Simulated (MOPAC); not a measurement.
# C2H3ClO (SMILES CC(=O)Cl) at PM6

What is the adiabatic ionisation energy of C2H3ClO at PM6? 

The calculation is run with MOPAC 23.2.5.

**What was measured.**

NIST CCCBDB quotes, for the gas: dipole moment 2.72 D.

Active Thermochemical Tables quotes, for the gas at 298.15 K: heat of formation -57.7 kcal/mol.

The results are compared with them further down.

## Step 1: The molecule

The species is C2H3ClO (7 atoms), meant as a singlet with charge 0. As SMILES, `CC(=O)Cl`. All atoms were displaced at random from a relaxed shape. The run starts from this shape.

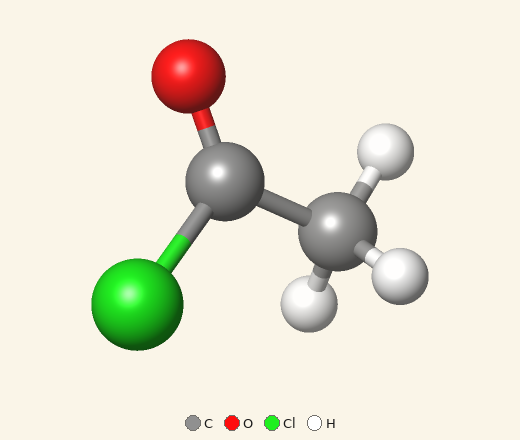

The structure, seen from a chosen angle (carbon grey, oxygen red, chlorine green, hydrogen white).

## Step 2: A structure relaxation at PM6

File calc.mop:

```
EF CYCLES=300 PRECISE BONDS GNORM=0.01 DISP PM6 AUX(PRECISION=6) T=10M THREADS=1
C2H3ClO
CC(=O)Cl
C      0.146320 +1     0.664559 +1     0.098283 +1
C      0.021161 +1    -0.796407 +1     0.012558 +1
O      0.676518 +1    -1.607272 +1     0.548662 +1
Cl    -1.350860 +1    -1.297989 +1    -1.043018 +1
H      0.988124 +1     0.903557 +1     0.779538 +1
H     -0.781262 +1     1.090263 +1     0.482733 +1
H      0.307636 +1     1.075972 +1    -0.886457 +1
```

The run is started by

```bash
$ mopac calc.mop
```

calc.out:

```text
MOPAC v23.2.5
PM6 CALCULATION RESULTS
[...]
 *  GNORM      - EXIT WHEN GRADIENT NORM DROPS BELOW 0.010
[...]
           Empirical Formula: C2 H3 O Cl  =     7 atoms
      MOLECULAR POINT GROUP   :   Cs
[...]
 CYCLE:     1 TIME:   0.008 TIME LEFT: 10.00M  GRAD.:    52.958 HEAT: -56.73047
[...]
 CYCLE:    31 TIME:   0.008 TIME LEFT: 10.00M  GRAD.:     0.009 HEAT: -58.14611
[...]
     SCF FIELD WAS ACHIEVED
[...]
                              SUM =        -58.14611 KCAL/MOL = FINAL HEAT OF FORMATION
          TOTAL ENERGY            =       -832.14098 EV
          ELECTRONIC ENERGY       =      -2245.08015 EV
          CORE-CORE REPULSION     =       1412.93917 EV
          COSMO AREA              =        101.54 SQUARE ANGSTROMS
          COSMO VOLUME            =         85.97 CUBIC ANGSTROMS
          GRADIENT NORM           =          0.00861          =       0.00326 PER ATOM
          IONIZATION POTENTIAL    =         11.328250 EV
          HOMO LUMO ENERGIES (EV) =        -11.328 -0.284
          NO. OF FILLED LEVELS    =         12
          MOLECULAR WEIGHT        =         78.4981         POINT GROUP:  Cs
[...]
                             CARTESIAN COORDINATES
   1    C        0.135190676     0.665600305     0.094264021
   2    C        0.023794234    -0.807939869     0.024951691
   3    O        0.678396756    -1.651677216     0.548022415
   4   Cl       -1.341735492    -1.287737019    -1.039289269
   5    H        0.967362685     0.980498073     0.746356517
   6    H       -0.788664403     1.129736445     0.482983080
   7    H        0.303527335     1.111892198    -0.902002110
           Empirical Formula: C2 H3 O Cl  =     7 atoms
      MOLECULAR POINT GROUP   :   Cs
[...]
              NET ATOMIC CHARGES AND DIPOLE CONTRIBUTIONS
  ATOM NO.   TYPE          CHARGE      No. of ELECS.   s-Pop       p-Pop       d-Pop
    1          C          -0.602876        4.6029     1.10140     3.50147
    2          C           0.587811        3.4122     1.12176     2.29043
    3          O          -0.362148        6.3621     1.84443     4.51772
    4         Cl          -0.256984        7.2570     1.99355     5.25693     0.00650
    5          H           0.205463        0.7945     0.79454
    6          H           0.214368        0.7856     0.78563
    7          H           0.214367        0.7856     0.78563
 DIPOLE           X         Y         Z       TOTAL
 POINT-CHG.     0.607     3.530     0.432     3.608
 HYBRID        -0.063    -0.185    -0.047     0.201
 SUM            0.544     3.345     0.385     3.411
[...]
 * JOB ENDED NORMALLY *
[...]
```

It took 0.12 s on 1 thread of Arm Neoverse N1, shared host.

Steps, from the record of the run:

```csv
step,energy from the first frame kept (eV),largest force (eV/Å)
0,0.0000,1.7497
2,-0.0409,0.3975
4,-0.0565,0.2470
6,-0.0600,0.2019
8,-0.0610,0.0316
10,-0.0612,0.0252
12,-0.0613,0.0160
14,-0.0614,0.0051
16,-0.0614,0.0006
18,-0.0614,0.0005
20,-0.0614,0.0004
22,-0.0614,0.0011
24,-0.0612,0.0401
26,-0.0614,0.0014
28,-0.0614,0.0005
30,-0.0614,0.0002
```

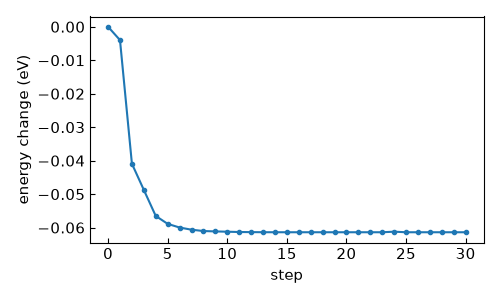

Energy along the run.

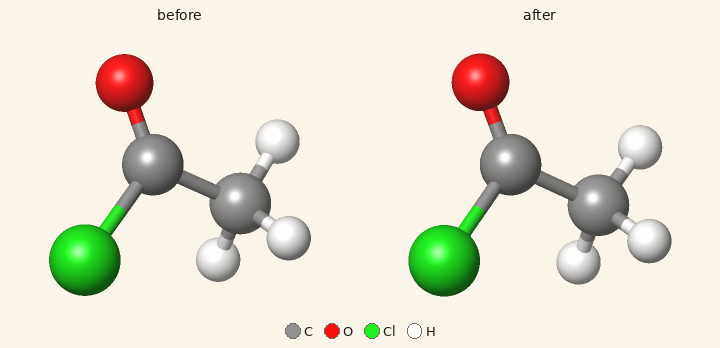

Before and after, at one scale.

After the run. Bond lengths: C1–C2 1.479 Å, C2–O3 1.189 Å, C2–Cl4 1.797 Å, C1–H5 1.103 Å, C1–H6 1.105 Å, C1–H7 1.105 Å. Angles: C1–C2–O3 130.1°, C1–C2–Cl4 110.5°, O3–C2–Cl4 119.3°, C2–C1–H5 111.6°, C2–C1–H6 111.8°, C2–C1–H7 111.8°, H5–C1–H6 107.6°, H5–C1–H7 107.6°, H6–C1–H7 106.0°.

## Step 3: The doublet cation: a structure relaxation at PM6

File mol.mop:

```
CHARGE=1 DISP GNORM=0.05 DOUBLET UHF CYCLES=300 PM6 AUX(PRECISION=6) T=10M THREADS=1
C2H3ClO charge 1

C      0.135191 +1     0.665600 +1     0.094264 +1
C      0.023794 +1    -0.807940 +1     0.024952 +1
O      0.678397 +1    -1.651677 +1     0.548022 +1
Cl    -1.341735 +1    -1.287737 +1    -1.039289 +1
H      0.967363 +1     0.980498 +1     0.746357 +1
H     -0.788664 +1     1.129736 +1     0.482983 +1
H      0.303527 +1     1.111892 +1    -0.902002 +1
```

The run is started by

```bash
$ mopac mol.mop
```

mol.out:

```text
MOPAC v23.2.5
PM6 CALCULATION RESULTS
[...]
 *  GNORM      - EXIT WHEN GRADIENT NORM DROPS BELOW 0.050
[...]
           Empirical Formula: C2 H3 O Cl  =     7 atoms
      MOLECULAR POINT GROUP   :   Cs
[...]
 CYCLE:     1 TIME:   0.070 TIME LEFT: 10.00M  GRAD.:   112.626 HEAT:  189.7913
[...]
 CYCLE:    20 TIME:   0.000 TIME LEFT: 10.00M  GRAD.:     0.036 HEAT:  184.1601
[...]
     SCF FIELD WAS ACHIEVED
[...]
                              SUM =        184.16009 KCAL/MOL = FINAL HEAT OF FORMATION
          TOTAL ENERGY            =       -821.63359 EV
          ELECTRONIC ENERGY       =      -2238.48298 EV
          CORE-CORE REPULSION     =       1416.84938 EV
          COSMO AREA              =        101.00 SQUARE ANGSTROMS
          COSMO VOLUME            =         85.38 CUBIC ANGSTROMS
          GRADIENT NORM           =          0.03596          =       0.01359 PER ATOM
          IONIZATION POTENTIAL    =         17.236663 EV
          ALPHA SOMO LUMO (EV)    =        -17.320 -7.242
          BETA  SOMO LUMO (EV)    =        -17.237 -9.463
          NO. OF ALPHA ELECTRONS  =         12
          NO. OF BETA  ELECTRONS  =         11
          MOLECULAR WEIGHT        =         78.4981         POINT GROUP:  Cs
[...]
                             CARTESIAN COORDINATES
   1    C        0.164092552     0.654655130     0.117355411
   2    C       -0.084601342    -0.793737402    -0.059964811
   3    O        0.680547225    -1.588859004     0.551946840
   4   Cl       -1.327056284    -1.334660172    -1.029926424
   5    H        1.020245627     0.901720814     0.782456975
   6    H       -0.726993108     1.176433526     0.545354637
   7    H        0.367768013     1.160739936    -0.858212941
           Empirical Formula: C2 H3 O Cl  =     7 atoms
      MOLECULAR POINT GROUP   :   Cs
[...]
              NET ATOMIC CHARGES AND DIPOLE CONTRIBUTIONS
  ATOM NO.   TYPE          CHARGE      No. of ELECS.   s-Pop       p-Pop       d-Pop
    1          C          -0.527098        4.5271     1.10169     3.42541
    2          C           0.273621        3.7264     1.16930     2.55708
    3          O           0.227777        5.7722     1.90478     3.86744
    4         Cl           0.269361        6.7306     1.99214     4.72979     0.00871
    5          H           0.240855        0.7591     0.75914
    6          H           0.257764        0.7422     0.74224
    7          H           0.257720        0.7423     0.74228
 DIPOLE           X         Y         Z       TOTAL
 POINT-CHG.     1.350     2.124     1.036     2.722
 HYBRID        -0.044    -0.452    -0.029     0.455
 SUM            1.306     1.672     1.008     2.349
[...]
                    (S**2)  =    0.814255
[...]
 * JOB ENDED NORMALLY *
[...]
```

Run time: 0.16 s. Hardware: 1 thread of Arm Neoverse N1, shared host.

Steps, from the record of the run:

```csv
step,energy from the first frame kept (eV),largest force (eV/Å)
0,0.0000,3.7787
1,-0.0678,3.0656
2,-0.1603,1.4684
3,-0.1730,1.3695
4,-0.1781,1.3471
5,-0.2062,0.9643
6,-0.2182,0.4397
7,-0.2225,0.3842
8,-0.2292,0.2097
9,-0.2395,0.2588
10,-0.2427,0.1037
11,-0.2438,0.0409
12,-0.2441,0.0234
13,-0.2441,0.0143
14,-0.2442,0.0092
15,-0.2442,0.0030
16,-0.2442,0.0021
17,-0.2442,0.0019
18,-0.2442,0.0016
19,-0.2442,0.0009
```

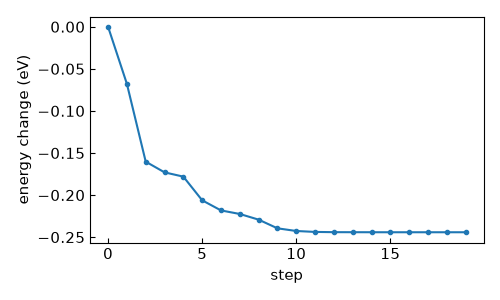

Energy along the run.

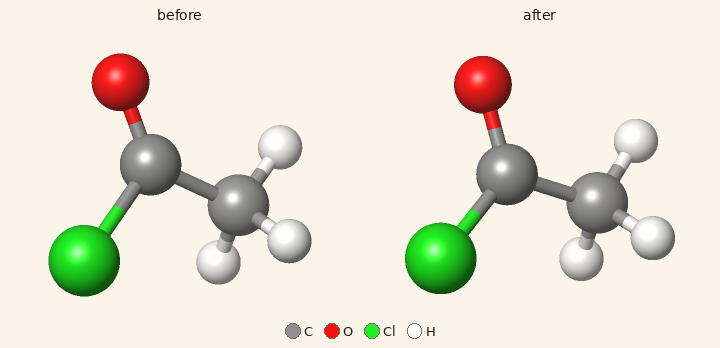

Before and after, at one scale.

After the run. Bond lengths: C1–C2 1.480 Å, C2–O3 1.262 Å, C2–Cl4 1.666 Å, C1–H5 1.112 Å, C1–H6 1.118 Å, C1–H7 1.118 Å. Angles: C1–C2–O3 117.2°, C1–C2–Cl4 120.8°, O3–C2–Cl4 122.0°, C2–C1–H5 114.7°, C2–C1–H6 111.6°, C2–C1–H7 111.7°, H5–C1–H6 106.3°, H5–C1–H7 106.3°, H6–C1–H7 105.6°.

## Step 4: Outcome

Level: PM6.

```
                                                               quantity           value
                                    run 1, PM6: total energy at the end    -30.58062 Eh
                                              run 1, PM6: dipole moment          3.41 D
                                                run 1, PM6: HOMO energy       -11.33 eV
                                                run 1, PM6: LUMO energy        -0.28 eV
                                              run 1, PM6: HOMO–LUMO gap        11.04 eV
                                          run 1, PM6: heat of formation  -58.1 kcal/mol
                                doublet cation: total energy at the end    -30.19448 Eh
                             doublet cation: HOMO energy (over α and β)       -17.24 eV
                             doublet cation: LUMO energy (over α and β)        -9.46 eV
                                      doublet cation: heat of formation  184.2 kcal/mol
                                                   doublet cation: ⟨S²⟩           0.814
adiabatic ionisation energy (to the doublet cation, no zero-point term)       10.507 eV
```

What this shows: The adiabatic ionisation energy (to the doublet cation, no zero-point term) is 10.51 eV (242 kcal/mol). The optimisation (run 1, PM6) took 30 steps and changed the energy by -0.061 eV. Experiment gives 2.72 D for the dipole moment (NIST CCCBDB), so the computed value is 0.69 D (25 %) too high. The measured heat of formation at 298 K is -57.7 kcal/mol (Active Thermochemical Tables); the method is off by -0.4 kcal/mol. The optimisation (doublet cation) took 19 steps and changed the energy by -0.244 eV.
